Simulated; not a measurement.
## Field-gradient calculation, with input and output: W₁₈TeS₃₅ (part 1 of 2)

System: W₁₈TeS₃₅ (defect cell, 54 atoms in the cell).
Method: DFT, PBE, plane waves, PAW, no spin polarisation.

The structure derives from an entry of the Crystallography Open Database. Figures and captions count atoms from 1; the log counts them from 0 in places.

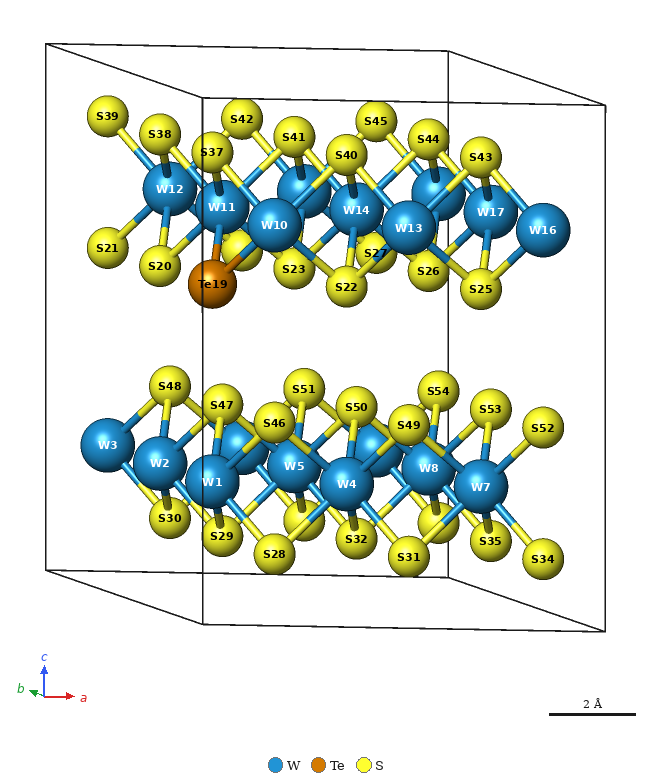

The input geometry (ball-and-stick view of the cell of the calculation, seen slightly off an axis; atoms are numbered from 1 in the order of the input). Near neighbours in the crystal (not all of them lie inside the picture): W has 6 S at 2.41 Å; W has 5 S at 2.41 Å and 1 Te at 2.41 Å; Te has 3 W at 2.41 Å; S has 3 W at 2.41 Å.

## The input
```yaml
crystal:
  lattice:
    - [9.54, 0.0, 0.0]
    - [-4.77, 8.261882352, 0.0]
    - [0.0, 0.0, 12.5]
  atoms:
    - { symbol: W, position: [0.1111111111, 0.2222222222, 0.25] }
    - { symbol: W, position: [0.1111111111, 0.5555555556, 0.25] }
    - { symbol: W, position: [0.1111111111, 0.8888888889, 0.25] }
    - { symbol: W, position: [0.4444444444, 0.2222222222, 0.25] }
    - { symbol: W, position: [0.4444444444, 0.5555555556, 0.25] }
    - { symbol: W, position: [0.4444444444, 0.8888888889, 0.25] }
    - { symbol: W, position: [0.7777777778, 0.2222222222, 0.25] }
    - { symbol: W, position: [0.7777777778, 0.5555555556, 0.25] }
    - { symbol: W, position: [0.7777777778, 0.8888888889, 0.25] }
    - { symbol: W, position: [0.2222222222, 0.1111111111, 0.75] }
    - { symbol: W, position: [0.2222222222, 0.4444444444, 0.75] }
    - { symbol: W, position: [0.2222222222, 0.7777777778, 0.75] }
    - { symbol: W, position: [0.5555555556, 0.1111111111, 0.75] }
    - { symbol: W, position: [0.5555555556, 0.4444444444, 0.75] }
    - { symbol: W, position: [0.5555555556, 0.7777777778, 0.75] }
    - { symbol: W, position: [0.8888888889, 0.1111111111, 0.75] }
    - { symbol: W, position: [0.8888888889, 0.4444444444, 0.75] }
    - { symbol: W, position: [0.8888888889, 0.7777777778, 0.75] }
    - { symbol: Te, position: [0.1111111111, 0.2222222222, 0.625] }
    - { symbol: S, position: [0.1111111111, 0.5555555556, 0.625] }
    - { symbol: S, position: [0.1111111111, 0.8888888889, 0.625] }
    - { symbol: S, position: [0.4444444444, 0.2222222222, 0.625] }
    - { symbol: S, position: [0.4444444444, 0.5555555556, 0.625] }
    - { symbol: S, position: [0.4444444444, 0.8888888889, 0.625] }
    - { symbol: S, position: [0.7777777778, 0.2222222222, 0.625] }
    - { symbol: S, position: [0.7777777778, 0.5555555556, 0.625] }
    - { symbol: S, position: [0.7777777778, 0.8888888889, 0.625] }
    - { symbol: S, position: [0.2222222222, 0.1111111111, 0.125] }
    - { symbol: S, position: [0.2222222222, 0.4444444444, 0.125] }
    - { symbol: S, position: [0.2222222222, 0.7777777778, 0.125] }
    - { symbol: S, position: [0.5555555556, 0.1111111111, 0.125] }
    - { symbol: S, position: [0.5555555556, 0.4444444444, 0.125] }
    - { symbol: S, position: [0.5555555556, 0.7777777778, 0.125] }
    - { symbol: S, position: [0.8888888889, 0.1111111111, 0.125] }
    - { symbol: S, position: [0.8888888889, 0.4444444444, 0.125] }
    - { symbol: S, position: [0.8888888889, 0.7777777778, 0.125] }
    - { symbol: S, position: [0.1111111111, 0.2222222222, 0.875] }
    - { symbol: S, position: [0.1111111111, 0.5555555556, 0.875] }
    - { symbol: S, position: [0.1111111111, 0.8888888889, 0.875] }
    - { symbol: S, position: [0.4444444444, 0.2222222222, 0.875] }
    - { symbol: S, position: [0.4444444444, 0.5555555556, 0.875] }
    - { symbol: S, position: [0.4444444444, 0.8888888889, 0.875] }
    - { symbol: S, position: [0.7777777778, 0.2222222222, 0.875] }
    - { symbol: S, position: [0.7777777778, 0.5555555556, 0.875] }
    - { symbol: S, position: [0.7777777778, 0.8888888889, 0.875] }
    - { symbol: S, position: [0.2222222222, 0.1111111111, 0.375] }
    - { symbol: S, position: [0.2222222222, 0.4444444444, 0.375] }
    - { symbol: S, position: [0.2222222222, 0.7777777778, 0.375] }
    - { symbol: S, position: [0.5555555556, 0.1111111111, 0.375] }
    - { symbol: S, position: [0.5555555556, 0.4444444444, 0.375] }
    - { symbol: S, position: [0.5555555556, 0.7777777778, 0.375] }
    - { symbol: S, position: [0.8888888889, 0.1111111111, 0.375] }
    - { symbol: S, position: [0.8888888889, 0.4444444444, 0.375] }
    - { symbol: S, position: [0.8888888889, 0.7777777778, 0.375] }
kpoints:
  mp_grid: { grid: [2, 2, 1] }
scf:
  occupations: { method: fermi_dirac, width: 0.01 }
  initial_density: { chi_scale: 0.0 }
hamiltonian:
  xc: pbe
  pseudopotentials: { kind: paw }
output:
  forces: true
  stress: true
  populations: true
  efg: { quadrupole_moments_barn: { S: -0.0694 }, contact_densities: true }
```

Run on 4 threads of Arm Neoverse V1, 24 GiB of memory available, shared host.

Launch command:
```bash
dft run input.yaml --threads 4 --pin off --max-ram 8192MiB --backend cpu --events-out ev --progress --plain --runs-dir out
```

## Log
```
Te, W: output.efg is read without spin–orbit coupling, which moves field gradients at and beside such atoms by some per cent and up to a factor of two; PAW files take it under magnetization.noncollinear and magnetization.spin_orbit
Engine: dft, aarch64-unknown-linux-gnu
Pseudopotentials: kind: paw
Pseudopotential: W, paw, valence charge 14, recommended cutoff 420 eV (normal), W.paw
Pseudopotential: Te, paw, valence charge 16, recommended cutoff 420 eV (normal), Te.paw
Pseudopotential: S, paw, valence charge 6, recommended cutoff 420 eV (normal), S.paw
Functional definition: PBE
  parameter kappa = 0.804
  parameter beta = 0.06672455060314922
  exchange = pbe_x(kappa = kappa, mu = beta*pi^2/3)
  correlation = pbe_c(beta = beta)
Crystal: 54 atoms, lattice volume = 985.229 Å³
Basis set: ecut = 420 eV, 19181 PW (Γ), exchange–correlation on 128×128×180 points (8 copies of the dense FFT grid, shifted against one another)
Bands: 293, of which v1, the nominal top of the filled ones, is band 239 counted from 1 (238 counted from 0)
Symmetry: 6 space group operations
Space group: P3m1 (ITA 156), of the structure as read, at distance tolerance 1.0e-4 Å
k-points: 2 of 4
Non-local potential: W, projectors of the file, l = 0: 3, l = 1: 2, l = 2: 2, l = 3: 1
Non-local potential: Te, projectors of the file, l = 0: 2, l = 1: 2, l = 2: 2, l = 3: 2
Non-local potential: S, projectors of the file, l = 0: 2, l = 1: 2, l = 2: 2
PAW form: soft (Blöchl's): semilocal exchange-correlation on the pseudo side does not see the compensation charge
PAW one-centre angular grid: W, 590 points (default); XC on 64 Gauss nodes
PAW one-centre angular grid: Te, 590 points (default); XC on 64 Gauss nodes
PAW one-centre angular grid: S, 110 points (default); XC on 64 Gauss nodes
Initial density: superposition of atomic densities (chi_scale 0, normalization cell), built separately for each of the 2 bonded fragments (scf.initial_density.interfragment_charge_transfer: auto; true builds it for the cell as a whole; a typed value also counts as a typed key of the start: scf.initial_density.chi_scale says what that changes, if anything)
Initial wavefunctions: pseudopotential atomic-orbital guess
Functional: x = pbe(κ = 0.804, μ = 0.2195149727645171), c = pbe(β = 0.06672455060314922)
SCF iter   1: F=—  HF=-225526.259167 eV  |F-HF|=—  |Δ(HF+E_count)|=         —  Δρ=4.64e-2  dr2=2.35e1  ethr=3.10e-3  ⟨swp⟩=6.0  Hψ=2372  notcnv=0  defer=23
preconditioner: auto → Resta (q_TF=auto, 2.418 Å⁻¹)  ε∞=7.0  [insulator: Δε(μ)=0.983 eV  Ē_g=8.663 eV  σ=0.010 eV  W_gap=1.00  n_scr=236 (ndim 8)  ℏωp=21.3 eV  f_vac=0.005  D(μ)=0.00/eV (n_scr^D=0)  ε∞_Penn≈7.0]
SCF iter   2: F=—  HF=-225521.116078 eV  |F-HF|=—  |Δ(HF+E_count)|=    5.14e0  Δρ=2.56e-2  dr2=6.77e0  ethr=3.10e-3  ⟨swp⟩=2.0  Hψ=892  notcnv=0  defer=100
SCF iter   3: F=—  HF=-225519.414691 eV  |F-HF|=—  |Δ(HF+E_count)|=    1.70e0  Δρ=3.68e-3  dr2=1.72e-1  ethr=1.42e-3  ⟨swp⟩=2.5  Hψ=802  notcnv=0  defer=100
SCF iter   4: F=—  HF=-225519.445344 eV  |F-HF|=—  |Δ(HF+E_count)|=   3.07e-2  Δρ=8.51e-4  dr2=1.22e-2  ethr=3.60e-5  ⟨swp⟩=3.0  Hψ=1018  notcnv=0  defer=96
SCF iter   5: F=—  HF=-225519.455717 eV  |F-HF|=—  |Δ(HF+E_count)|=   1.04e-2  Δρ=2.78e-4  dr2=9.89e-4  ethr=2.55e-6  ⟨swp⟩=2.0  Hψ=836  notcnv=0  defer=96
SCF iter   6: F=—  HF=-225519.457075 eV  |F-HF|=—  |Δ(HF+E_count)|=   1.36e-3  Δρ=8.22e-5  dr2=7.40e-5  ethr=2.07e-7  ⟨swp⟩=2.0  Hψ=828  notcnv=0  defer=96
SCF iter   7: F=—  HF=-225519.459166 eV  |F-HF|=—  |Δ(HF+E_count)|=   2.09e-3  Δρ=2.33e-5  dr2=5.09e-6  ethr=1.55e-8  ⟨swp⟩=2.0  Hψ=870  notcnv=0  defer=96
SCF iter   8: F=—  HF=-225519.459177 eV  |F-HF|=—  |Δ(HF+E_count)|=   1.11e-5  Δρ=5.96e-6  dr2=4.01e-7  ethr=1.06e-9  ⟨swp⟩=2.5  Hψ=825  notcnv=0  defer=96
SCF iter   9: F=-225519.459178 eV  HF=-225519.459178 eV  |F-HF|=9.31e-9  |Δ(HF+E_count)|=   6.56e-7  Δρ=8.94e-7  dr2=1.01e-8  ethr=2.09e-11  ⟨swp⟩=12.5  Hψ=2945  notcnv=0
SCF 1 converged in 9 iterations: F = -225519.459178 eV  dr2 = 1.01e-8
  greatest PAW one-centre occupation: 1.000 electrons in one spin orbital (limit 2), on the W atom at site 5 (counted from 0), in its partial waves of l = 0
SCF converged after 9 iterations
Free energy (F): -225519.459178 eV
Harris-Foulkes:  -225519.459178 eV  (|F-HF|=9.31e-9)
Internal energy: -225519.459178 eV  (E = F + TS)
E sigma→0 (E₀):  -225519.459178 eV
Fermi energy:    12.014360 eV
--- Per-component energies (eV) ---
  E_band       = -3704.987957
  E_kinetic    = 12087.868426
  E_local      = -34221.047338  (includes V_loc(G=0)·N_el)
  E_nonlocal   = 696.549589
  E_hartree    = 14018.980089
  E_xc         = -8353.598955
  E_vxc        = -7497.534208  (∫ρ·V_xc dr)
  E_paw        = -179800.412385  (= ΣΔE_a)
  E_vpaw       = -2808.780167  (= ΣTr[D̂ρ^β])
  E_aug_tail   = -0.001261  (compensation charges beyond the density's cutoff)
  E_ewald      = -29947.797341
  E_smearing   = -0.000000  (= −TS)
  E_closure    = -0.000000  (closes the sum)
  Σ components = -225519.459178   (vs F -225519.459178, Δ=0.00e0)
--- Forces (eV/Å), atoms counted from 1 ---
  atom   1  W      0.00000000    -0.00000000     0.00584994
  atom   2  W     -0.00812264     0.00181807    -0.00958834
  atom   3  W     -0.00248682    -0.00794345    -0.00958834
  atom   4  W      0.00563582     0.00612538    -0.00958834
  atom   5  W      0.00812264     0.00181807    -0.00958834
  atom   6  W      0.00000000    -0.00000000     0.00063325
  atom   7  W     -0.00563582     0.00612538    -0.00958834
  atom   8  W      0.00000000    -0.00000000    -0.00052909
  atom   9  W      0.00248682    -0.00794345    -0.00958834
  atom  10  W      3.09481686    -1.78679334     3.22598114
  atom  11  W      0.00000000     3.57358669     3.22598114
  atom  12  W      0.01798987     0.01038645     0.07822838
  atom  13  W      0.00000000    -0.02077291     0.07822838
  atom  14  W      0.09366276     0.05407622     0.10884031
  atom  15  W     -0.01798987     0.01038645     0.07822838
  atom  16  W     -3.09481686    -1.78679334     3.22598114
  atom  17  W     -0.09366276     0.05407622     0.10884031
  atom  18  W      0.00000000    -0.10815244     0.10884031
  atom  19  Te    -0.00000000     0.00000000   -10.10602627
  atom  20  S     -0.07730336     0.12257173    -0.18552832
  atom  21  S      0.06749855    -0.12823254    -0.18552832
  atom  22  S      0.14480191     0.00566081    -0.18552832
  atom  23  S      0.07730336     0.12257173    -0.18552832
  atom  24  S     -0.00000000     0.00000000    -0.12153322
  atom  25  S     -0.14480191     0.00566081    -0.18552832
  atom  26  S     -0.00000000     0.00000000    -0.10638679
  atom  27  S     -0.06749855    -0.12823254    -0.18552832
  atom  28  S      0.00114577    -0.00066151    -0.11472124
  atom  29  S     -0.00000000     0.00132302    -0.11472124
  atom  30  S     -0.00122495    -0.00070723    -0.11811644
  atom  31  S     -0.00000000     0.00141446    -0.11811644
  atom  32  S     -0.00083555    -0.00048241    -0.11737795
  atom  33  S      0.00122495    -0.00070723    -0.11811644
  atom  34  S     -0.00114577    -0.00066151    -0.11472124
  atom  35  S      0.00083555    -0.00048241    -0.11737795
  atom  36  S     -0.00000000     0.00096482    -0.11737795
  atom  37  S      0.00000000     0.00000000     0.39711349
  atom  38  S     -0.15227729     0.00103739     0.13082468
  atom  39  S     -0.07524024    -0.13239470     0.13082468
  atom  40  S      0.07703705     0.13135730     0.13082468
  atom  41  S      0.15227729     0.00103739     0.13082468
  atom  42  S      0.00000000     0.00000000     0.07432496
  atom  43  S     -0.07703705     0.13135730     0.13082468
  atom  44  S      0.00000000     0.00000000     0.08941850
  atom  45  S      0.07524024    -0.13239470     0.13082468
  atom  46  S      0.02844740    -0.01642412     0.08514827
  atom  47  S      0.00000000     0.03284823     0.08514827
  atom  48  S      0.00223834     0.00129231     0.11897217
  atom  49  S      0.00000000    -0.00258461     0.11897217
  atom  50  S      0.00686164     0.00396157     0.11733685
  atom  51  S     -0.00223834     0.00129231     0.11897217
  atom  52  S     -0.02844740    -0.01642412     0.08514827
  atom  53  S     -0.00686164     0.00396157     0.11733685
  atom  54  S      0.00000000    -0.00792314     0.11733685
  max |Σ_I F_I| component: 1.26e-5 eV/Å
--- Stress (GPa, compression-positive) ---
        3.732922       0.000000       0.000000
        0.000000       3.732922       0.000000
        0.000000       0.000000       6.740096
  P = ⅓ Tr σ = 4.7353 GPa (47.353 kbar)
--- PAW observables at the nuclei: V_zz in 10²¹ V/m², potentials from the cell's mean, atoms counted from 1 ---
  atom   1  W  V_zz =   -17.955419   η = 0.0000   by run symmetry: allowed
            electrostatic potential = -14805.727122 V   contact ρ = 8821985.058219 e/Å³
  atom   2  W  V_zz =   -17.946876   η = 0.0038   by run symmetry: allowed
            electrostatic potential = -14805.729297 V   contact ρ = 8821985.337899 e/Å³
  atom   3  W  V_zz =   -17.946876   η = 0.0038   by run symmetry: allowed
            electrostatic potential = -14805.729297 V   contact ρ = 8821985.337853 e/Å³
  atom   4  W  V_zz =   -17.946876   η = 0.0038   by run symmetry: allowed
            electrostatic potential = -14805.729297 V   contact ρ = 8821985.337775 e/Å³
  atom   5  W  V_zz =   -17.946876   η = 0.0038   by run symmetry: allowed
            electrostatic potential = -14805.729297 V   contact ρ = 8821985.337899 e/Å³
  atom   6  W  V_zz =   -18.032346   η = 0.0000   by run symmetry: allowed
            electrostatic potential = -14805.730032 V   contact ρ = 8821985.531558 e/Å³
  atom   7  W  V_zz =   -17.946876   η = 0.0038   by run symmetry: allowed
            electrostatic potential = -14805.729297 V   contact ρ = 8821985.337775 e/Å³
  atom   8  W  V_zz =   -18.072195   η = 0.0000   by run symmetry: allowed
            electrostatic potential = -14805.729663 V   contact ρ = 8821985.371059 e/Å³
  atom   9  W  V_zz =   -17.946876   η = 0.0038   by run symmetry: allowed
            electrostatic potential = -14805.729297 V   contact ρ = 8821985.337853 e/Å³
  atom  10  W  V_zz =   -22.812441   η = 0.0629   by run symmetry: allowed
            electrostatic potential = -14806.173589 V   contact ρ = 8821990.611230 e/Å³
  atom  11  W  V_zz =   -22.812441   η = 0.0629   by run symmetry: allowed
            electrostatic potential = -14806.173589 V   contact ρ = 8821990.611143 e/Å³
  atom  12  W  V_zz =   -18.077775   η = 0.0191   by run symmetry: allowed
            electrostatic potential = -14805.754467 V   contact ρ = 8821985.747636 e/Å³
  atom  13  W  V_zz =   -18.077775   η = 0.0191   by run symmetry: allowed
            electrostatic potential = -14805.754467 V   contact ρ = 8821985.747642 e/Å³
  atom  14  W  V_zz =   -17.821586   η = 0.0329   by run symmetry: allowed
            electrostatic potential = -14805.754490 V   contact ρ = 8821984.914730 e/Å³
  atom  15  W  V_zz =   -18.077775   η = 0.0191   by run symmetry: allowed
            electrostatic potential = -14805.754467 V   contact ρ = 8821985.747636 e/Å³
  atom  16  W  V_zz =   -22.812441   η = 0.0629   by run symmetry: allowed
            electrostatic potential = -14806.173589 V   contact ρ = 8821990.611230 e/Å³
  atom  17  W  V_zz =   -17.821586   η = 0.0329   by run symmetry: allowed
            electrostatic potential = -14805.754490 V   contact ρ = 8821984.914730 e/Å³
  atom  18  W  V_zz =   -17.821586   η = 0.0329   by run symmetry: allowed
            electrostatic potential = -14805.754490 V   contact ρ = 8821984.914720 e/Å³
  atom  19  Te V_zz =   -27.444601   η = 0.0000   by run symmetry: allowed
            electrostatic potential = -8651.363143 V   contact ρ = 1468728.123681 e/Å³
  atom  20  S  V_zz =    -5.076249   η = 0.2048   by run symmetry: allowed   C_q = +8.5184 MHz
            electrostatic potential = -1638.407099 V   contact ρ = 19770.325169 e/Å³
  atom  21  S  V_zz =    -5.076249   η = 0.2048   by run symmetry: allowed   C_q = +8.5184 MHz
            electrostatic potential = -1638.407099 V   contact ρ = 19770.325169 e/Å³
  atom  22  S  V_zz =    -5.076249   η = 0.2048   by run symmetry: allowed   C_q = +8.5184 MHz
            electrostatic potential = -1638.407099 V   contact ρ = 19770.325169 e/Å³
  atom  23  S  V_zz =    -5.076249   η = 0.2048   by run symmetry: allowed   C_q = +8.5184 MHz
            electrostatic potential = -1638.407099 V   contact ρ = 19770.325169 e/Å³
  atom  24  S  V_zz =    -4.820627   η = 0.0000   by run symmetry: allowed   C_q = +8.0894 MHz
            electrostatic potential = -1638.424167 V   contact ρ = 19770.475912 e/Å³
  atom  25  S  V_zz =    -5.076249   η = 0.2048   by run symmetry: allowed   C_q = +8.5184 MHz
```

Cost: the run behind this (54 atoms in its input) took 25 s (wall time) on 4 threads of Arm Neoverse V1. The machine was shared, so the time is rough. The program was a development build.
